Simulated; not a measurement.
Run report: IO, single-point calculation

System: IO (2 atoms in the cell).
Method: DFT PBE+D3(BJ), scalar-relativistic, plane waves, PAW, spin-polarised.

The structure was made by a generator, so it may or may not be a known phase. Figures and captions count atoms from 1; the log counts them from 0 in places.

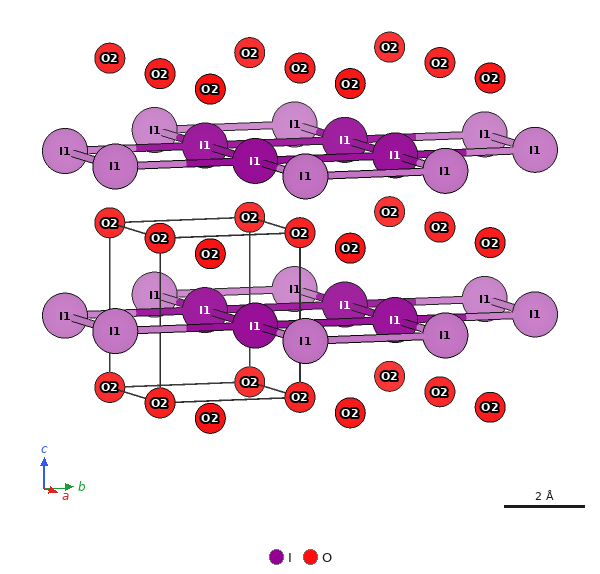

Fig. 1: The structure as given in the input (ball-and-stick view of the cell of the calculation, repeated 2 × 2 × 2, seen slightly off an axis; neighbours outside the cell are drawn fainter; atoms are numbered from 1 in the order of the input). An atom can appear more than once, as a periodic image.

## Input
```yaml
crystal:
  lattice:
    - [3.7587854, 0.0, 0.0]
    - [0.0, 3.7587854, 0.0]
    - [0.0, 0.0, 4.18764091]
  atoms:
    - { symbol: I, position: [0.5, 0.5, 0.5] }
    - { symbol: O, position: [0.0, 0.0, 0.0], spin: 1.0 }
basis:
  ecutwfc: 420
kpoints:
  mp_grid: { grid: [4, 4, 4] }
hamiltonian:
  xc: pbe
  dispersion: d3bj
scf:
  occupations: { method: gaussian, width: 0.1 }
  lower_state_search: "off"
output:
  forces: true
  stress: true
  eigenvalues: true
  populations: true
magnetization:
  spin_polarized: true
```

Launch command:
```bash
dft run input.yaml --threads 1 --pin off --max-ram 2560MiB --backend cpu --events-out ev --progress --plain --runs-dir out
```

## Log
```
Engine: dft, aarch64-unknown-linux-gnu
Pseudopotentials: kind: paw
Pseudopotential: I, paw, valence charge 17, recommended cutoff 420 eV (normal), I.paw
Pseudopotential: O, paw, valence charge 6, recommended cutoff 420 eV (normal), O.paw
Functional definition: PBE
  parameter kappa = 0.804
  parameter beta = 0.06672455060314922
  exchange = pbe_x(kappa = kappa, mu = beta*pi^2/3)
  correlation = pbe_c(beta = beta)
Crystal: 2 atoms, lattice volume = 59.165 Å³
Basis set: ecut = 420 eV, 1165 PW (Γ), exchange–correlation on 54×54×60 points (8 copies of the dense FFT grid, shifted against one another)
Bands: 16, of which v1, the nominal top of the filled ones, is band 12 counted from 1 (11 counted from 0)
Symmetry: 16 space group operations
Space group: P4/mmm (ITA 123), of the structure as read, at distance tolerance 3.9e-5 Å
Magnetic group: BNS 123.339 (UNI 999), of the structure as read, at distance tolerance 3.9e-5 Å
k-points: 18 of 64
Non-local potential: I, projectors of the file, l = 0: 2, l = 1: 2, l = 2: 2, l = 3: 2
Non-local potential: O, projectors of the file, l = 0: 2, l = 1: 2, l = 2: 1
PAW form: soft (Blöchl's): semilocal exchange-correlation on the pseudo side does not see the compensation charge
PAW one-centre angular grid: I, 590 points (default); XC on 64 Gauss nodes
PAW one-centre angular grid: O, 110 points (default); XC on 64 Gauss nodes
Starting moments: Σ|m| = 1 μB on 1 of 2 sites
Initial wavefunctions: pseudopotential atomic-orbital guess
Functional: x = pbe(κ = 0.804, μ = 0.2195149727645171), c = pbe(β = 0.06672455060314922)
SCF iter   1: F=—  HF=-8075.176231 eV  |F-HF|=—  |Δ(HF+E_count)|=         —  Δρ=6.53e-2 (↑2.10e-2 ↓6.53e-2)  dr2=2.08e0  dr2_m=9.19e-1  M=2.202 μB ∫|m|=2.202 μB  β_m=1.00  ethr=3.10e-3  ⟨swp⟩=6.2  Hψ=3298  notcnv=0
preconditioner: auto → Kerker (q_TF=auto, 2.331 Å⁻¹)  [metal: Δε(μ)=0.020 eV  Ē_g=11.398 eV  σ=0.100 eV  W_gap=0.11  n_scr=14 (ndim 8)  ℏωp=17.4 eV  f_vac=0.028  D(μ)=4.04/eV (n_scr^D=40)]
spin=Collinear: Kerker preconditioning applied to the charge; magnetization (m = ρ↑ − ρ↓) channel mixes plain (no charge-response kernel on spin).
SCF iter   2: F=—  HF=-8075.052487 eV  |F-HF|=—  |Δ(HF+E_count)|=   1.24e-1  Δρ=8.20e-3 (↑8.20e-3 ↓5.52e-3)  dr2=4.79e-2  dr2_m=1.45e-2  M=2.082 μB ∫|m|=2.089 μB  β_m=0.30  ethr=3.10e-3  ⟨swp⟩=2.1  Hψ=1139  notcnv=0  defer=8
SCF iter   3: F=—  HF=-8075.157706 eV  |F-HF|=—  |Δ(HF+E_count)|=   1.05e-1  Δρ=8.52e-3 (↑5.63e-3 ↓8.52e-3)  dr2=3.59e-2  dr2_m=1.94e-2  M=2.040 μB ∫|m|=2.050 μB  β_m=0.30  ethr=2.08e-4  ⟨swp⟩=1.9  Hψ=770  notcnv=0  defer=8
SCF iter   4: F=—  HF=-8075.237261 eV  |F-HF|=—  |Δ(HF+E_count)|=   7.96e-2  Δρ=1.71e-2 (↑7.57e-3 ↓1.71e-2)  dr2=5.00e-1  dr2_m=2.36e-2  M=2.349 μB ∫|m|=2.352 μB  β_m=1.00  ethr=1.56e-4  ⟨swp⟩=2.0  Hψ=946  notcnv=0  defer=8
SCF iter   5: F=—  HF=-8075.219507 eV  |F-HF|=—  |Δ(HF+E_count)|=   1.78e-2  Δρ=6.91e-3 (↑6.91e-3 ↓4.71e-3)  dr2=9.01e-3  dr2_m=1.76e-2  M=2.227 μB ∫|m|=2.237 μB  β_m=0.30  ethr=1.56e-4  ⟨swp⟩=2.0  Hψ=1035  notcnv=0  defer=8
SCF iter   6: F=—  HF=-8075.244689 eV  |F-HF|=—  |Δ(HF+E_count)|=   2.52e-2  Δρ=5.66e-3 (↑4.98e-3 ↓5.66e-3)  dr2=9.48e-4  dr2_m=1.50e-2  M=2.204 μB ∫|m|=2.215 μB  β_m=0.30  ethr=3.92e-5  ⟨swp⟩=1.0  Hψ=568  notcnv=0  defer=8
SCF iter   7: F=—  HF=-8075.258708 eV  |F-HF|=—  |Δ(HF+E_count)|=   1.40e-2  Δρ=3.86e-3 (↑3.86e-3 ↓2.93e-3)  dr2=8.28e-4  dr2_m=6.19e-3  M=2.213 μB ∫|m|=2.224 μB  β_m=1.00  ethr=4.12e-6  ⟨swp⟩=2.0  Hψ=806  notcnv=0  defer=8
SCF iter   8: F=—  HF=-8075.272921 eV  |F-HF|=—  |Δ(HF+E_count)|=   1.42e-2  Δρ=6.35e-3 (↑9.45e-4 ↓6.35e-3)  dr2=4.47e-2  dr2_m=5.79e-3  M=2.162 μB ∫|m|=2.176 μB  β_m=0.30  ethr=3.60e-6  ⟨swp⟩=2.0  Hψ=801  notcnv=0  defer=8
SCF iter   9: F=—  HF=-8075.275598 eV  |F-HF|=—  |Δ(HF+E_count)|=   2.68e-3  Δρ=6.43e-3 (↑1.37e-3 ↓6.43e-3)  dr2=6.39e-2  dr2_m=4.07e-3  M=2.152 μB ∫|m|=2.165 μB  β_m=0.30  ethr=3.60e-6  ⟨swp⟩=1.4  Hψ=591  notcnv=0  defer=8
Mixer restart at iter 9: flushing history
spin-set hold released at iteration 9 (site moments contracting): the magnetisation degrees of freedom join the quasi-Newton model from the next iteration; the mixer history was flushed
SCF iter  10: F=—  HF=-8075.274208 eV  |F-HF|=—  |Δ(HF+E_count)|=   1.39e-3  Δρ=6.22e-3 (↑1.83e-3 ↓6.22e-3)  dr2=3.61e-2  dr2_m=5.34e-3  M=2.299 μB ∫|m|=2.308 μB  β_m=0.23  ethr=3.60e-6  ⟨swp⟩=2.2  Hψ=864  notcnv=0  defer=8
SCF iter  11: F=—  HF=-8075.272480 eV  |F-HF|=—  |Δ(HF+E_count)|=   1.73e-3  Δρ=1.21e-3 (↑6.35e-4 ↓1.21e-3)  dr2=4.83e-4  dr2_m=3.65e-4  M=2.239 μB ∫|m|=2.250 μB  β_m=0.25  ethr=3.60e-6  ⟨swp⟩=2.0  Hψ=1014  notcnv=0  defer=9
SCF iter  12: F=—  HF=-8075.273074 eV  |F-HF|=—  |Δ(HF+E_count)|=   5.94e-4  Δρ=1.14e-3 (↑5.76e-4 ↓1.14e-3)  dr2=4.65e-4  dr2_m=3.20e-4  M=2.254 μB ∫|m|=2.265 μB  β_m=0.37  ethr=2.10e-6  ⟨swp⟩=1.5  Hψ=660  notcnv=0  defer=9
SCF iter  13: F=—  HF=-8075.273463 eV  |F-HF|=—  |Δ(HF+E_count)|=   3.89e-4  Δρ=4.56e-4 (↑3.15e-4 ↓4.56e-4)  dr2=1.10e-4  dr2_m=6.45e-5  M=2.263 μB ∫|m|=2.274 μB  β_m=0.66  ethr=2.02e-6  ⟨swp⟩=1.9  Hψ=745  notcnv=0  defer=9
SCF iter  14: F=—  HF=-8075.273562 eV  |F-HF|=—  |Δ(HF+E_count)|=   9.91e-5  Δρ=2.26e-4 (↑6.21e-5 ↓2.26e-4)  dr2=4.72e-5  dr2_m=9.27e-6  M=2.274 μB ∫|m|=2.285 μB  β_m=0.83  ethr=4.78e-7  ⟨swp⟩=2.0  Hψ=811  notcnv=0  defer=9
SCF iter  15: F=—  HF=-8075.273565 eV  |F-HF|=—  |Δ(HF+E_count)|=   2.61e-6  Δρ=1.39e-4 (↑3.00e-5 ↓1.39e-4)  dr2=1.98e-5  dr2_m=2.44e-6  M=2.276 μB ∫|m|=2.287 μB  β_m=0.91  ethr=2.05e-7  ⟨swp⟩=1.0  Hψ=570  notcnv=0  defer=9
SCF iter  16: F=—  HF=-8075.273566 eV  |F-HF|=—  |Δ(HF+E_count)|=   1.39e-6  Δρ=8.05e-5 (↑1.30e-5 ↓8.05e-5)  dr2=4.87e-6  dr2_m=8.94e-7  M=2.278 μB ∫|m|=2.289 μB  β_m=0.96  ethr=8.59e-8  ⟨swp⟩=1.0  Hψ=568  notcnv=0  defer=9
SCF iter  17: F=—  HF=-8075.273567 eV  |F-HF|=—  |Δ(HF+E_count)|=   1.03e-6  Δρ=4.09e-5 (↑6.71e-6 ↓4.09e-5)  dr2=1.14e-6  dr2_m=2.18e-7  M=2.277 μB ∫|m|=2.288 μB  β_m=0.95  ethr=2.12e-8  ⟨swp⟩=1.6  Hψ=608  notcnv=0  defer=9
iter 18 did not close the SCF: its close was put off for a magnetic moment that had not settled (scf_convergence_deferred on its scf_iter line)
SCF iter  18: F=-8075.273568 eV  HF=-8075.273568 eV  |F-HF|=1.08e-8  |Δ(HF+E_count)|=   1.74e-7  Δρ=8.11e-6 (↑4.90e-6 ↓8.11e-6)  dr2=3.90e-8  dr2_m=1.54e-8  M=2.276 μB ∫|m|=2.288 μB  β_m=0.97  ethr=4.35e-10  ⟨swp⟩=5.1  Hψ=2553  notcnv=0
SCF iter  19: F=-8075.273568 eV  HF=-8075.273568 eV  |F-HF|=2.39e-9  |Δ(HF+E_count)|=   2.15e-8  Δρ=2.66e-6 (↑1.83e-6 ↓2.66e-6)  dr2=4.32e-9  dr2_m=1.69e-9  M=2.277 μB ∫|m|=2.288 μB  ethr=1.70e-10  ⟨swp⟩=2.4  Hψ=1869  notcnv=0
SCF 1 converged in 19 iterations: F = -8075.273568 eV  dr2 = 4.32e-9
  greatest PAW one-centre occupation: 0.999 electrons in one spin orbital (limit 2), on the I atom at site 0 (counted from 0), in its partial waves of l = 2
```

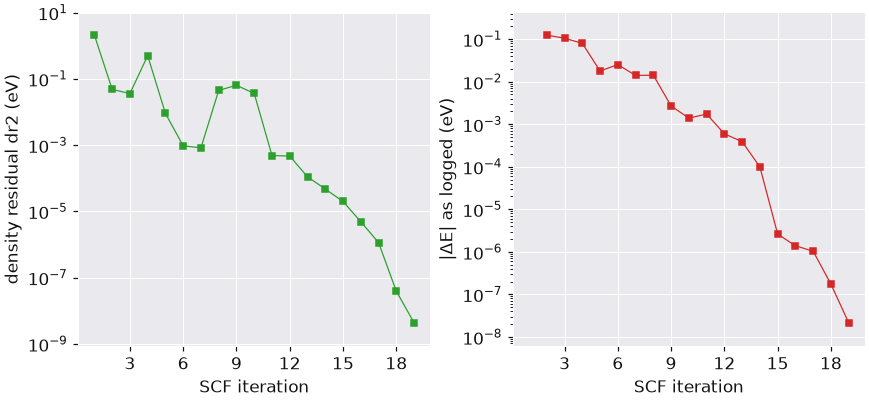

Fig. 2: Convergence of the self-consistent field: density residual dr2 and size of the energy change against the SCF iteration. The residual falls unevenly and jumps up by a factor of two or more 2 times on the way down.

```
SCF converged after 19 iterations
Magnetization: 2.2765 μB (12.6383 up, 10.3617 down)
Absolute magnetization: 2.2888 μB (∫|ρ↑−ρ↓|, with the PAW one-centre terms)
Spin contamination: 0.0577 ħ² per cell (⟨S²⟩ above its minimum at these occupations)
Per-site moments (μB) at R_I (Å): [(0.5147466618757082, 1.3957087265531227), (1.6985619040098212, 1.3957087265531227)]
Free energy (F): -8075.273568 eV
Harris-Foulkes:  -8075.273568 eV  (|F-HF|=2.39e-9)
Internal energy: -8075.258887 eV  (E = F + TS)
E sigma→0 (E₀):  -8075.266227 eV
Entropy (-TS):   -0.014681 eV (-7.340 meV/atom)
Fermi energy:    2.934222 eV
--- Per-component energies (eV) ---
  E_band       = -453.117115
  E_kinetic    = 351.326796
  E_local      = -2325.720076  (includes V_loc(G=0)·N_el)
  E_nonlocal   = -43.292260
  E_hartree    = 1113.002818
  E_xc         = -196.559793
  E_vxc        = -215.401685  (∫ρ·V_xc dr)
  E_paw        = -4970.250098  (= ΣΔE_a)
  E_vpaw       = -446.038743  (= ΣTr[D̂ρ^β])
  E_aug_tail   = 0.002197  (compensation charges beyond the density's cutoff)
  E_ewald      = -2003.406277
  E_disp       = -0.362194  (pairwise vdW)
  E_smearing   = -0.014681  (= −TS)
  E_closure    = 0.000000  (closes the sum)
  Σ components = -8075.273568   (vs F -8075.273568, Δ=0.00e0)
--- Forces (eV/Å), atoms counted from 1 ---
  atom   1  I      0.00000000    -0.00000000    -0.00000000
  atom   2  O     -0.00000000     0.00000000     0.00000000
  max |Σ_I F_I| component: 2.80e-29 eV/Å
--- Stress (GPa, compression-positive) ---
       -7.514293       0.000000       0.000000
        0.000000      -7.514293      -0.000000
        0.000000      -0.000000      -5.442024
  P = ⅓ Tr σ = -6.8235 GPa (-68.235 kbar)
--- Band table (eV; the first three rows and the last of 36) ---
  k-point 0 ↑: bands = ["-41.9804", "-41.9769", "-41.9070", "-41.9070", "-41.8872", "-14.7210", "-9.4015", "-0.0643", "0.1480", "0.1480", "2.5256", "2.9740", "2.9740", "9.6884", "10.0309", "10.1483"]
  k-point 1 ↑: bands = ["-41.9803", "-41.9769", "-41.9070", "-41.9070", "-41.8869", "-14.7016", "-9.3827", "-0.0116", "0.2298", "0.2298", "1.6059", "2.8975", "2.8975", "10.4503", "10.4951", "11.7282"]
  k-point 2 ↑: bands = ["-41.9804", "-41.9769", "-41.9071", "-41.9071", "-41.8866", "-14.6821", "-9.3637", "0.3165", "0.3165", "0.3258", "0.5811", "2.8141", "2.8141", "10.8547", "11.0559", "14.3537"]
  k-point 17 ↓: bands = ["-41.9181", "-41.9134", "-41.8205", "-41.8205", "-41.7868", "-11.7846", "-8.0884", "0.9197", "0.9197", "1.8669", "2.4094", "2.4327", "2.4327", "10.9666", "12.0407", "12.0407"]
--- Löwdin populations: 2 sites ---
  site symbol       q [e]    m [muB]
     0      I     16.7094     0.5707
     1      O      6.2620     1.7163
  spilling = 0.001246 (of n_electrons = 23.000000)
```

## File populations.tsv
```
# site	symbol	l	j	q_up	q_dn
# orbitals = lowdin
# n_electrons = 23.000000
# spilling = 0.001246
0	I	0_5S	-	0.999868	0.998778
0	I	1_5P	-	2.640183	2.070555
0	I	2_4D	-	4.999998	4.999972
1	O	0_2S	-	0.999931	0.998034
1	O	1_2P	-	2.989220	1.274806
```

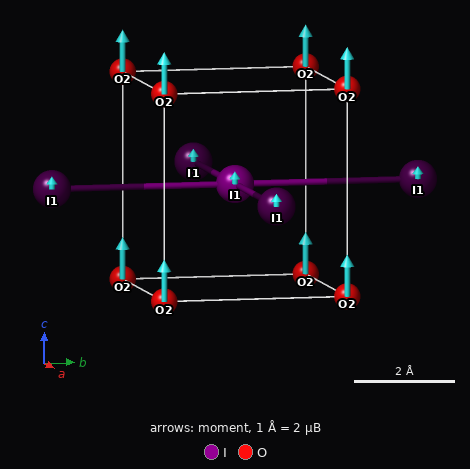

Fig. 3: Magnetic moments of the sites as teal arrows (ball-and-stick view of the cell of the calculation, seen slightly off an axis; neighbours outside the cell are drawn fainter; atoms are numbered from 1 in the order of the input); small moments hardly show. The run is collinear, so the axis drawn is arbitrary. Site moments: O2 (1.70 μB); I1 (0.51 μB). They are counted near the atoms and needn't add up to the moment of the cell.

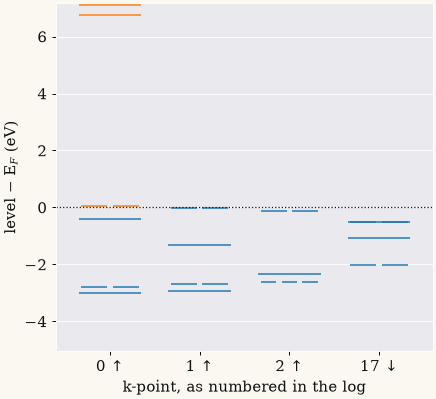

Fig. 4: Kohn–Sham levels near the Fermi level (dotted) at the few k-points that the log prints; levels within 0.02 eV of each other stand side by side. The system is metallic on the full mesh.

## Summary

| quantity | value |
| --- | --- |
| outcome | converged |
| space group (tolerance 0.01 Å) | P4/mmm (123) |
| electrons treated | 23 |
| free energy | −8075.2736 eV |
| Fermi energy | 2.934 eV |
| gap on the k-point mesh | none (metallic) |
| net moment of the cell | 2.28 μB |
| integrated absolute moment | 2.29 μB |
| pressure | −6.82 GPa |
| largest force (length of the vector) | under 0.001 eV/Å |
| hardware | 1 thread of Arm Neoverse N1, 54 GiB of memory available, shared host |
| wall time | 7.7 s |
| peak memory | 0.3 GiB |

The cell is under a tension of 6.8 GPa at this level, so it is not at its equilibrium volume.
